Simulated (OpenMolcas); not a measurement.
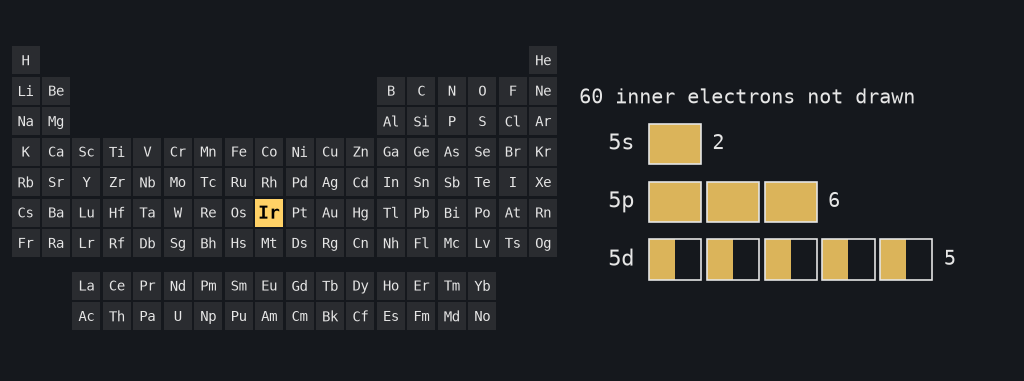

*Left, the place of iridium in the periodic table; right, the outer shells of the leading configuration of the lowest level: a box for each of the 2l + 1 orbitals, shaded by the share of the shell that is filled, with the electron count at the right.*

## Ir⁴⁺: multiconfigurational calculation

System: Ir⁴⁺.
Method: state-averaged MS-CASPT2, IPEA shift 0, imaginary shift 0.1 hartree, closed shells 5s 5p correlated, active space 5 electrons in the shells 5d 6d, basis ANO-RCC-VTZP, DKH2 scalar Hamiltonian, spin-orbit coupling by RASSI with atomic mean-field integrals (OpenMolcas).

### Input
```
&GATEWAY
Coord
1

Ir 0.0 0.0 0.0
Basis=ANO-RCC-VTZP
Group=XYZ
NoMove
AngMom=0.0 0.0 0.0
AMFI
&SEWARD
&RASSCF
FileOrb=start.orb
Symmetry=1
Spin=6
nActEl=5 0 0
Inactive=15 19
Ras2=5 0
CIRoot=1 1 1
SDav=1
CIMx=300
Iter=120 100
PrWF=0.3
OrbListing=Nothing
MaxOrb=0
Atom
>>> COPY $Project.JobIph JOBPRE
&RASSCF
FileOrb=start.orb
Symmetry=1
Spin=6
nActEl=5 0 0
Inactive=15 19
Ras2=10 0
CIRoot=1 1 1
SDav=252
CIMx=300
Iter=120 100
PrWF=0.3
OrbListing=Nothing
MaxOrb=0
Atom
>>> COPY $Project.JobIph JOB001
&RASSCF
FileOrb=start.orb
Symmetry=1
Spin=4
nActEl=5 0 0
Inactive=15 19
Ras2=10 0
CIRoot=24 24 1
SDav=1848
CIMx=300
Iter=120 100
PrWF=0.3
OrbListing=Nothing
MaxOrb=0
Atom
>>> COPY $Project.JobIph JOB002
&RASSCF
FileOrb=start.orb
Symmetry=1
Spin=2
nActEl=5 0 0
Inactive=15 19
Ras2=10 0
CIRoot=70 70 1
SDav=500
CIMx=300
Iter=120 100
PrWF=0.3
OrbListing=Nothing
MaxOrb=0
Atom
>>> COPY $Project.JobIph JOB003
&RASSI
NrOfJobIphs=3 1 24 70
1
1 2 3 4 5 6 7 8 9 10 11 12 13 14 15 16 17 18 19 20 21 22 23 24
1 2 3 4 5 6 7 8 9 10 11 12 13 14 15 16 17 18 19 20 21 22 23 24 25 26 27
28 29 30 31 32 33 34 35 36 37 38 39 40 41 42 43 44 45 46 47 48 49 50 51
52 53 54 55 56 57 58 59 60 61 62 63 64 65 66 67 68 69 70
IphNames
JOB001
JOB002
JOB003
EJob
SpinOrbit
DIPRint=1.0
SOCoupling=1000.0
Subsets=2
MEES
Property=10
'ANGMOM' 1 'ANGMOM' 2 'ANGMOM' 3 'MLTPL  1' 1 'MLTPL  1' 2 'MLTPL  1' 3
'AMFI' 1 'AMFI' 2 'AMFI' 3 'MLTPL  2' 6
SOProperty=3
'ANGMOM' 1 'ANGMOM' 2 'ANGMOM' 3
>>> COPY JOB001 $Project.JobIph
&CASPT2
Multistate=1 1
Frozen=14 16
IPEA=0.0
Imaginary=0.1
MaxIter=60
WThr=0.0 0.3 0.05
PrWF=0.5
NoMix
>>> COPY JOB002 $Project.JobIph
&CASPT2
Multistate=24 1 2 3 4 5 6 7 8 9 10 11 12 13 14 15 16 17 18 19 20 21 22
23 24
Frozen=14 16
IPEA=0.0
Imaginary=0.1
MaxIter=60
WThr=0.0 0.3 0.05
PrWF=0.5
NoMix
>>> COPY JOB003 $Project.JobIph
&CASPT2
Multistate=70 1 2 3 4 5 6 7 8 9 10 11 12 13 14 15 16 17 18 19 20 21 22
23 24 25 26 27 28 29 30 31 32 33 34 35 36 37 38 39 40 41 42 43 44 45 46
47 48 49 50 51 52 53 54 55 56 57 58 59 60 61 62 63 64 65 66 67 68 69 70
Frozen=14 16
IPEA=0.0
Imaginary=0.1
MaxIter=60
WThr=0.0 0.3 0.05
PrWF=0.5
NoMix
```

The file start.orb holds starting orbitals from an earlier step. A driver script formed the levels outside the program, from RASSI's spin-orbit matrix and the CASPT2 energies (for multi-state variants, the effective Hamiltonian), averaged over the components of each term or state. The log and the time are those of the CASPT2 step.

### The program's output (extracts)
```
--- CASPT2 ---
Orbital specifications:
      -----------------------

      Symmetry species                           1   2
                                                ag  au
      Frozen orbitals                           14  16
      Inactive orbitals                          1   3
      Active orbitals                           10   0
      Secondary orbitals                        17  23
      Deleted orbitals                           0   0
      Number of basis functions                 42  42
Type of calculation                        SS-CASPT2
      Fock operator                              state-specific
      IPEA shift                                 0.00
      Real shift                                 0.00
      Imaginary shift                            0.10
      The input orbitals will be transformed to quasi-canonical
Reference energy:      -17807.3308675953
      E2 (Non-variational):      -0.2870910354
      Shift correction:          -0.0000909749
      E2 (Variational):          -0.2871820103
      Total energy:          -17807.6180496056
      Residual norm:              0.0000002047
      Reference weight:           0.95513
      Contributions to the CASPT2 correlation energy
      Active & Virtual Only:         -0.0459434624
      One Inactive Excited:          -0.1552341971
      Two Inactive Excited:          -0.0859133760
::    CASPT2 Root  1     Total energy: -17807.61804961
--- CASPT2 ---
Orbital specifications:
      -----------------------

      Symmetry species                           1   2
                                                ag  au
      Frozen orbitals                           14  16
      Inactive orbitals                          1   3
      Active orbitals                           10   0
      Secondary orbitals                        17  23
      Deleted orbitals                           0   0
      Number of basis functions                 42  42
Type of calculation                        MS-CASPT2
      Fock operator                              state-specific
      IPEA shift                                 0.00
      Real shift                                 0.00
      Imaginary shift                            0.10
      The input orbitals will be transformed to quasi-canonical
Reference energy:      -17807.2054133979
      E2 (Non-variational):      -0.3014951769
      Shift correction:          -0.0001425671
      E2 (Variational):          -0.3016377440
      Total energy:          -17807.5070511419
      Residual norm:              0.0000002792
      Reference weight:           0.94990
      Contributions to the CASPT2 correlation energy
      Active & Virtual Only:         -0.0560003215
      One Inactive Excited:          -0.1601629252
      Two Inactive Excited:          -0.0853319302
Reference energy:      -17807.2054133979
      E2 (Non-variational):      -0.3014922323
      Shift correction:          -0.0001425466
      E2 (Variational):          -0.3016347789
      Total energy:          -17807.5070481768
      Residual norm:              0.0000002778
      Reference weight:           0.94990
      Contributions to the CASPT2 correlation energy
      Active & Virtual Only:         -0.0560000956
      One Inactive Excited:          -0.1601606451
      Two Inactive Excited:          -0.0853314915
::    CASPT2 Root  1     Total energy: -17807.50705114
::    CASPT2 Root  2     Total energy: -17807.50704818
::    CASPT2 Root  3     Total energy: -17807.50704847
::    CASPT2 Root  4     Total energy: -17807.50704856
::    CASPT2 Root  5     Total energy: -17807.50704851
::    CASPT2 Root  6     Total energy: -17807.50704923
::    CASPT2 Root  7     Total energy: -17807.50704952
::    CASPT2 Root  8     Total energy: -17807.50704814
::    CASPT2 Root  9     Total energy: -17807.50704823
::    CASPT2 Root 10     Total energy: -17807.48950386
::    CASPT2 Root 11     Total energy: -17807.48950386
::    CASPT2 Root 12     Total energy: -17807.48950386
::    CASPT2 Root 13     Total energy: -17807.48766384
::    CASPT2 Root 14     Total energy: -17807.48766392
::    CASPT2 Root 15     Total energy: -17807.48766361
::    CASPT2 Root 16     Total energy: -17807.48766364
::    CASPT2 Root 17     Total energy: -17807.48766369
::    CASPT2 Root 18     Total energy: -17807.43555646
::    CASPT2 Root 19     Total energy: -17807.43555756
::    CASPT2 Root 20     Total energy: -17807.43555723
::    CASPT2 Root 21     Total energy: -17807.43556565
::    CASPT2 Root 22     Total energy: -17807.43556194
::    CASPT2 Root 23     Total energy: -17807.43556642
::    CASPT2 Root 24     Total energy: -17807.43556926
::    MS-CASPT2 Root  1     Total energy: -17807.50709035
::    MS-CASPT2 Root  2     Total energy: -17807.50707290
::    MS-CASPT2 Root  3     Total energy: -17807.50706335
::    MS-CASPT2 Root  4     Total energy: -17807.50705528
::    MS-CASPT2 Root  5     Total energy: -17807.50704909
::    MS-CASPT2 Root  6     Total energy: -17807.50704321
--- CASPT2 ---
Orbital specifications:
      -----------------------

      Symmetry species                           1   2
                                                ag  au
      Frozen orbitals                           14  16
      Inactive orbitals                          1   3
      Active orbitals                           10   0
      Secondary orbitals                        17  23
      Deleted orbitals                           0   0
      Number of basis functions                 42  42
Type of calculation                        MS-CASPT2
      Fock operator                              state-specific
      IPEA shift                                 0.00
      Real shift                                 0.00
      Imaginary shift                            0.10
      The input orbitals will be transformed to quasi-canonical
Reference energy:      -17807.1506588280
      E2 (Non-variational):      -0.3035243753
      Shift correction:          -0.0001092609
      E2 (Variational):          -0.3036336362
      Total energy:          -17807.4542924643
      Residual norm:              0.0000002703
      Reference weight:           0.95071
      Contributions to the CASPT2 correlation energy
      Active & Virtual Only:         -0.0551832873
      One Inactive Excited:          -0.1668064120
      Two Inactive Excited:          -0.0815346760
Reference energy:      -17807.1506588280
      E2 (Non-variational):      -0.3035245338
      Shift correction:          -0.0001092598
      E2 (Variational):          -0.3036337936
      Total energy:          -17807.4542926216
      Residual norm:              0.0000002704
      Reference weight:           0.95071
      Contributions to the CASPT2 correlation energy
      Active & Virtual Only:         -0.0551833362
      One Inactive Excited:          -0.1668063598
      Two Inactive Excited:          -0.0815348378
::    CASPT2 Root  1     Total energy: -17807.45429246
::    CASPT2 Root  2     Total energy: -17807.45429262
::    CASPT2 Root  3     Total energy: -17807.45429136
::    CASPT2 Root  4     Total energy: -17807.45429204
::    CASPT2 Root  5     Total energy: -17807.45429226
::    CASPT2 Root  6     Total energy: -17807.45429315
::    CASPT2 Root  7     Total energy: -17807.45429093
::    CASPT2 Root  8     Total energy: -17807.45429066
::    CASPT2 Root  9     Total energy: -17807.45429047
::    CASPT2 Root 10     Total energy: -17807.45429264
::    CASPT2 Root 11     Total energy: -17807.45429218
::    CASPT2 Root 12     Total energy: -17807.45429259
::    CASPT2 Root 13     Total energy: -17807.45429222
::    CASPT2 Root 14     Total energy: -17807.44106201
::    CASPT2 Root 15     Total energy: -17807.44106202
::    CASPT2 Root 16     Total energy: -17807.44106200
::    CASPT2 Root 17     Total energy: -17807.44106203
::    CASPT2 Root 18     Total energy: -17807.44106201
::    CASPT2 Root 19     Total energy: -17807.43370271
::    CASPT2 Root 20     Total energy: -17807.43370261
::    CASPT2 Root 21     Total energy: -17807.43370305
::    CASPT2 Root 22     Total energy: -17807.43370264
::    CASPT2 Root 23     Total energy: -17807.43370289
::    CASPT2 Root 24     Total energy: -17807.43370279
::    CASPT2 Root 25     Total energy: -17807.43370312
::    CASPT2 Root 26     Total energy: -17807.41794770
::    CASPT2 Root 27     Total energy: -17807.41794779
::    CASPT2 Root 28     Total energy: -17807.41794582
::    CASPT2 Root 29     Total energy: -17807.41794638
::    CASPT2 Root 30     Total energy: -17807.41794677
```

### Spin-orbit levels, grouped by J and assigned (the lowest 15)

| Configuration | Level | E (cm⁻¹) | LS purity (%) | Landé g |
| --- | --- | --- | --- | --- |
| 5d⁵ | ⁶S₅/₂ | 0 | 85 | 1.933 |
| 5d⁵ | J = 5/2 (even, mixed) | 17,740 | 30 | 1.036 |
| 5d⁵ | ⁴G₇/₂ | 23,280 | 63 | 1.094 |
| 5d⁵ | J = 3/2 (even, mixed) | 23,910 | 48 | 1.367 |
| 5d⁵ | ⁴G₁₁/₂ | 24,890 | 79 | 1.225 |
| 5d⁵ | J = 5/2 (even, mixed) | 24,980 | 41 | 1.073 |
| 5d⁵ | ⁴G₉/₂ | 25,810 | 83 | 1.170 |
| 5d⁵ | ⁴P₁/₂ | 27,230 | 60 | 1.714 |
| 5d⁵ | ⁴D₇/₂ | 30,710 | 65 | 1.294 |
| 5d⁵ | J = 5/2 (even, mixed) | 32,520 | 33 | 1.282 |
| 5d⁵ | ⁴D₁/₂ | 34,940 | 66 | 0.887 |
| 5d⁵ | J = 3/2 (even, mixed) | 36,250 | 41 | 1.325 |
| 5d⁵ | ²I₁₁/₂ | 36,410 | 73 | 0.996 |
| 5d⁵ | J = 7/2 (even, mixed) | 37,420 | 28 | 1.122 |
| 5d⁵ | J = 9/2 (even, mixed) | 39,020 | 49 | 1.164 |

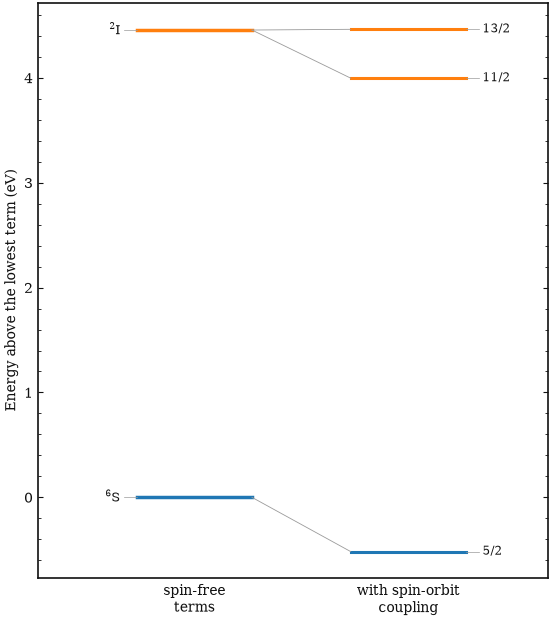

*Terms of Ir V (Ir⁴⁺) without and with spin-orbit coupling; numbers at the right are J.*

⁶S (at 0) gives the one level J = 5/2; ²I (at 4.46 eV) splits over 0.466 eV into J = 11/2, 13/2 from the bottom up (normal). The ground level lies 0.518 eV below the lowest term.

### Key numbers

- outcome: converged
- lowest level: 5d⁵ ⁶S₅/₂
- first excited level: 5d⁵ J = 5/2 (even, mixed, level 2), 17,742 cm⁻¹
- energy of the lowest spin-free term: −17807.61805 hartree
- energy of the lowest spin-orbit level: −17807.63707 hartree
- CASPT2 correlation energy: −0.2872 hartree
- largest spread among components of a term: 27.3 cm⁻¹
- lowest reference weight: 0.934
- hardware: 1 CPU thread, shared host
- wall time: 25 min

### Notes

Caveats: extra active shells serve correlation only, their own levels not computed; levels of higher terms that fall inside the range are not drawn.
